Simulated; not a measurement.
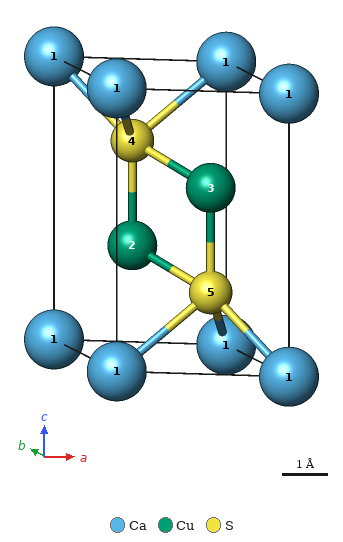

*The structure as given in the input (ball-and-stick view of the cell of the calculation, seen slightly off an axis; atoms are numbered from 1 in the order of the input).*

**Single-point calculation of CaCu2S2**

- system: CaCu2S2 (P-3m1, 5 atoms in the cell)
- method: DFT r2SCAN, scalar-relativistic, plane waves, PAW, no spin polarisation

The structure derives from an entry of the Crystallography Open Database. Figures and captions count atoms from 1; the log counts them from 0 in places.

### The input
```yaml
crystal:
  lattice:
    - [3.9399997493, 0.0, 0.0]
    - [-1.9699998746, 3.4121398738, 0.0]
    - [0.0, 0.0, 6.5229996501]
  atoms:
    - { symbol: Ca, position: [0.0, 0.0, 0.0] }
    - { symbol: Cu, position: [0.3333333333, 0.6666666667, 0.37649] }
    - { symbol: Cu, position: [0.6666666667, 0.3333333333, 0.62351] }
    - { symbol: S, position: [0.3333333333, 0.6666666667, 0.7463] }
    - { symbol: S, position: [0.6666666667, 0.3333333333, 0.2537] }
basis:
  ecutwfc: 500
  ecutrho_ratio: 4
kpoints:
  mp_grid: { grid: [8, 8, 6] }
hamiltonian:
  xc: r2scan
scf:
  occupations: { method: gaussian, width: 0.05 }
output:
  forces: true
  stress: true
  eigenvalues: true
```

Run as:
```bash
dft run input.yaml --threads 8 --pin off --max-ram 15360MiB --backend cpu --events-out ev --progress --plain --runs-dir out
```

### Log
```
Engine: dft, aarch64-unknown-linux-gnu
Pseudopotentials: kind: paw
Pseudopotential: Ca, paw, valence charge 10, recommended cutoff 500 eV (meta_gga), Ca.paw
Pseudopotential: Cu, paw, valence charge 19, recommended cutoff 500 eV (meta_gga), Cu.paw
Pseudopotential: S, paw, valence charge 6, recommended cutoff 500 eV (meta_gga), S.paw
Functional definition: r2SCAN
  parameter k0 = 0.174
  parameter k1 = 0.065
  parameter a1 = 4.9479
  exchange = r2scan_x(k0 = k0, k1 = k1, a1 = a1)
  correlation = r2scan_c
Crystal: 5 atoms, lattice volume = 87.694 Å³
Basis set: ecut = 500 eV, 2237 PW (Γ), exchange–correlation on 120×120×192 points (64 copies of the dense FFT grid, shifted against one another)
Bands: 36, of which v1, the nominal top of the filled ones, is band 30 counted from 1 (29 counted from 0)
Symmetry: 12 space group operations
Space group: P-3m1 (ITA 164), of the structure as read, at distance tolerance 4.4e-5 Å
k-points: 50 of 384
Non-local potential: Ca, projectors of the file, l = 0: 3, l = 1: 2, l = 2: 2
Non-local potential: Cu, projectors of the file, l = 0: 3, l = 1: 2, l = 2: 3, l = 3: 1
Non-local potential: S, projectors of the file, l = 0: 2, l = 1: 2, l = 2: 2
PAW form: soft (Blöchl's): semilocal exchange-correlation on the pseudo side does not see the compensation charge
PAW frozen core: Ca, regenerated for the run's functional (the file was generated under x = pbe(κ = 0.804, μ = 0.2195149727645171), c = pbe(β = 0.06672455060314922))
PAW frozen core: Cu, regenerated for the run's functional (the file was generated under x = pbe(κ = 0.804, μ = 0.2195149727645171), c = pbe(β = 0.06672455060314922))
PAW frozen core: S, regenerated for the run's functional (the file was generated under x = pbe(κ = 0.804, μ = 0.2195149727645171), c = pbe(β = 0.06672455060314922))
PAW one-centre angular grid: Ca, 302 points (default); XC on 160 Gauss nodes
PAW one-centre angular grid: Cu, 590 points (default); XC on 160 Gauss nodes
PAW one-centre angular grid: S, 302 points (default); XC on 160 Gauss nodes
Initial density: superposition of atomic densities (neutral atoms: chi_scale 0, normalization atom), corrected by the library's trained network
Initial wavefunctions: pseudopotential atomic-orbital guess
Functional: x = r2scan, c = r2scan; τ floored in thin density (d = 2e-4 eV/Å³)
SCF iter   1: F=—  HF=-16901.271215 eV  |F-HF|=—  |Δ(HF+E_count)|=         —  Δρ=2.92e-2  dr2=4.98e-1  dr2_τ=1.23e-2  ethr=1.77e-3  ⟨swp⟩=8.0  Hψ=8440  notcnv=0
preconditioner: auto → Resta (q_TF=auto, 2.561 Å⁻¹)  ε∞=6.5  [insulator: Δε(μ)=1.748 eV  Ē_g=10.980 eV  σ=0.050 eV  W_gap=1.00  n_scr=22 (ndim 8)  ℏωp=25.7 eV  f_vac=0.019  D(μ)=0.00/eV (n_scr^D=0)  ε∞_Penn≈6.5]
SCF iter   2: F=—  HF=-16901.320230 eV  |F-HF|=—  |Δ(HF+E_count)|=   4.90e-2  Δρ=1.79e-2  dr2=1.55e-1  dr2_τ=3.85e-3  ethr=8.31e-4  ⟨swp⟩=3.0  Hψ=3684  notcnv=0  defer=71
SCF iter   3: F=—  HF=-16901.262014 eV  |F-HF|=—  |Δ(HF+E_count)|=   5.82e-2  Δρ=6.40e-3  dr2=2.87e-2  dr2_τ=2.08e-4  ethr=2.59e-4  ⟨swp⟩=2.0  Hψ=3049  notcnv=0  defer=21
automatic band count: iteration 3 solves 35 bands in place of 36: the levels show a gap, and the empty bands left out lie too high to hold charge; the band table lists the bands solved (type scf.n_extra_bands for more)
SCF iter   4: F=—  HF=-16901.256824 eV  |F-HF|=—  |Δ(HF+E_count)|=   5.19e-3  Δρ=9.77e-4  dr2=5.50e-4  dr2_τ=4.39e-5  ethr=4.79e-5  ⟨swp⟩=2.6  Hψ=3052  notcnv=0  defer=50
SCF iter   5: F=—  HF=-16901.257221 eV  |F-HF|=—  |Δ(HF+E_count)|=   3.97e-4  Δρ=4.23e-4  dr2=1.57e-4  dr2_τ=6.65e-6  ethr=9.16e-7  ⟨swp⟩=2.0  Hψ=2448  notcnv=0  defer=50
SCF iter   6: F=—  HF=-16901.257251 eV  |F-HF|=—  |Δ(HF+E_count)|=   3.02e-5  Δρ=2.20e-4  dr2=4.35e-5  dr2_τ=4.44e-7  ethr=2.61e-7  ⟨swp⟩=2.0  Hψ=2507  notcnv=0  defer=50
SCF iter   7: F=—  HF=-16901.257249 eV  |F-HF|=—  |Δ(HF+E_count)|=   1.64e-6  Δρ=6.90e-5  dr2=4.11e-6  dr2_τ=2.99e-8  ethr=7.25e-8  ⟨swp⟩=2.4  Hψ=2480  notcnv=0  defer=50
SCF iter   8: F=-16901.257249 eV  HF=-16901.257249 eV  |F-HF|=1.49e-9  |Δ(HF+E_count)|=   2.89e-7  Δρ=5.26e-6  dr2=3.81e-8  dr2_τ=6.65e-10  ethr=1.67e-10  ⟨swp⟩=8.7  Hψ=8179  notcnv=0
SCF 1 converged in 8 iterations: F = -16901.257249 eV  dr2 = 3.81e-8
  greatest PAW one-centre occupation: 1.000 electrons in one spin orbital (limit 2), on the Cu atom at site 2 (counted from 0), in its partial waves of l = 0
```

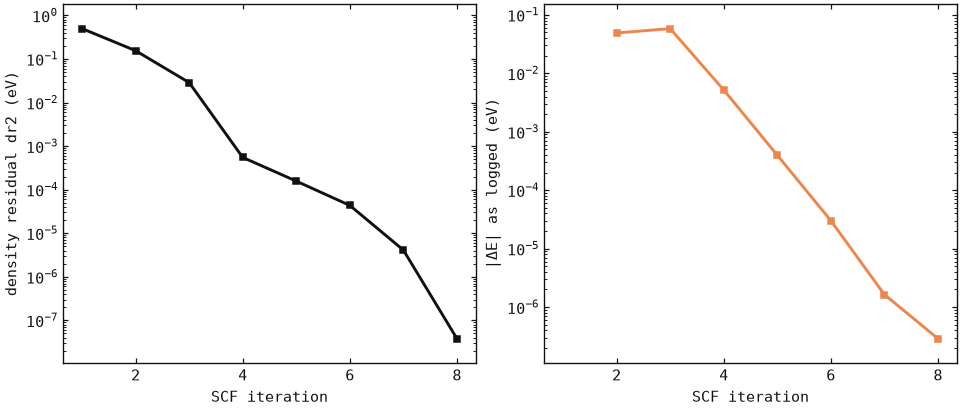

*Convergence of the self-consistent field: density residual dr2 and size of the energy change against the SCF iteration.*

The residual falls at every step.

```
SCF converged after 8 iterations
Free energy (F): -16901.257249 eV
Harris-Foulkes:  -16901.257249 eV  (|F-HF|=1.49e-9)
Internal energy: -16901.257249 eV  (E = F + TS)
E sigma→0 (E₀):  -16901.257249 eV
Fermi energy:    10.636553 eV
--- Per-component energies (eV) ---
  E_band       = -1088.976020
  E_kinetic    = 1094.752016
  E_local      = -12459.871606  (includes V_loc(G=0)·N_el)
  E_nonlocal   = 933.942609
  E_hartree    = 5513.473601
  E_xc         = -486.745133
  E_vxc        = -629.452057  (∫ρ·V_xc dr)
  E_paw        = -5460.106629  (= ΣΔE_a)
  E_vpaw       = -1092.729131  (= ΣTr[D̂ρ^β])
  E_aug_tail   = 0.000301  (compensation charges beyond the density's cutoff)
  E_vtau       = 37.449512  (kinetic-family band-sum trace: ∫τ·v_τ [+ j·A + Jᵃ·Aᵃ] dr)
  E_ewald      = -6035.659993
  E_core_change = -1.042415  (= ΣΔE_core)
  E_smearing   = -0.000000  (= −TS)
  E_closure    = -0.000000  (closes the sum)
  Σ components = -16901.257249   (vs F -16901.257249, Δ=0.00e0)
--- Forces (eV/Å), atoms counted from 1 ---
  atom   1  Ca     0.00000000     0.00000000     0.00000000
  atom   2  Cu    -0.00000000     0.00000000     0.03391353
  atom   3  Cu     0.00000000    -0.00000000    -0.03391353
  atom   4  S      0.00000000    -0.00000000    -0.34589026
  atom   5  S     -0.00000000     0.00000000     0.34589026
  max |Σ_I F_I| component: 4.63e-18 eV/Å
--- Stress (GPa, compression-positive) ---
       -2.331905      -0.000000       0.000000
       -0.000000      -2.331905       0.000000
        0.000000       0.000000      -1.956060
  P = ⅓ Tr σ = -2.2066 GPa (-22.066 kbar)
--- Band table (eV; the first three rows and the last of 50) ---
  k-point 0: bands = ["-105.6161", "-105.6143", "-61.5113", "-61.5031", "-61.4643", "-61.4643", "-61.4558", "-61.4558", "-32.4108", "-12.6430", "-12.5333", "-12.5333", "-4.6976", "-3.7924", "3.7534", "5.6933", "5.6933", "5.7273", "5.7273", "5.8091", "7.4279", "7.4279", "8.0051", "8.1872", "8.1872", "9.2376", "9.2376", "9.7359", "9.8579", "9.8579", "11.4141", "12.4931", "12.9709", "13.4874", "13.4874"]
  k-point 1: bands = ["-105.6161", "-105.6143", "-61.5113", "-61.5031", "-61.4643", "-61.4643", "-61.4558", "-61.4558", "-32.4108", "-12.6433", "-12.5333", "-12.5333", "-4.6452", "-3.8607", "3.8842", "5.6043", "5.6043", "5.6704", "5.8220", "5.8220", "7.4443", "7.4443", "8.0005", "8.1767", "8.1767", "9.2498", "9.2498", "9.5420", "9.7941", "9.7941", "11.7972", "12.4501", "13.1003", "13.5269", "13.5269"]
  k-point 2: bands = ["-105.6161", "-105.6143", "-61.5113", "-61.5031", "-61.4643", "-61.4643", "-61.4558", "-61.4558", "-32.4108", "-12.6441", "-12.5333", "-12.5333", "-4.4993", "-4.0376", "4.2393", "5.2925", "5.5315", "5.5315", "5.9061", "5.9061", "7.4788", "7.4788", "7.9967", "8.1550", "8.1550", "9.2848", "9.2848", "9.3028", "9.6595", "9.6595", "12.2284", "12.4925", "13.5446", "13.5446", "13.6147"]
  k-point 49: bands = ["-105.6153", "-105.6151", "-61.5084", "-61.5073", "-61.4655", "-61.4604", "-61.4588", "-61.4548", "-32.3996", "-12.6592", "-12.6149", "-12.5873", "-3.7699", "-3.6626", "4.0282", "4.1519", "5.0431", "5.2933", "5.8009", "5.8477", "7.3596", "7.4639", "7.6962", "7.8419", "7.9990", "8.0941", "8.1572", "8.6158", "8.8919", "9.1215", "12.9867", "13.5414", "14.4695", "14.5141", "14.8582"]
```

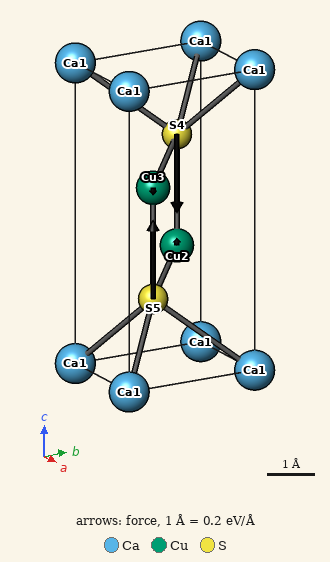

*Forces on the atoms as black arrows (ball-and-stick view of the cell of the calculation, seen slightly off an axis; atoms are numbered from 1 in the order of the input).*

The largest act on S4, S5 (0.35 eV/Å). The geometry is not a stationary point of this energy.

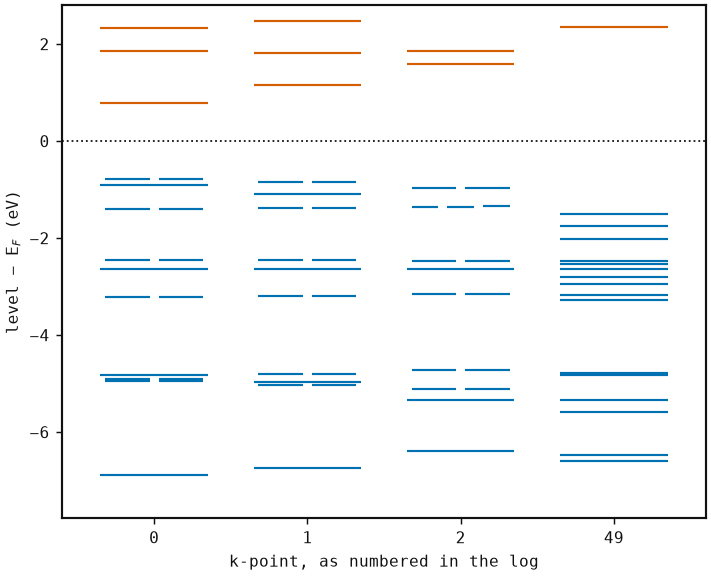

*Kohn–Sham levels near the Fermi level (dotted) at the few k-points that the log prints; levels within 0.02 eV of each other stand side by side.*

Among these points the highest filled and lowest empty levels are 1.56 eV apart, which is the gap on the mesh.

### Results in brief

| quantity | value |
| --- | --- |
| outcome | converged |
| space group (tolerance 0.01 Å) | P-3m1 (164) |
| electrons treated | 60 |
| free energy | −16901.2572 eV |
| Fermi energy | 10.637 eV |
| gap on the k-point mesh | 1.56 eV |
| pressure | −2.21 GPa |
| largest force (length of the vector) | 0.346 eV/Å |
| hardware | 8 threads of Arm Neoverse V2, 24 GiB of memory available, shared host |
| wall time | 3.9 s (CPU time 24 s) |
| peak memory | 0.75 GiB |
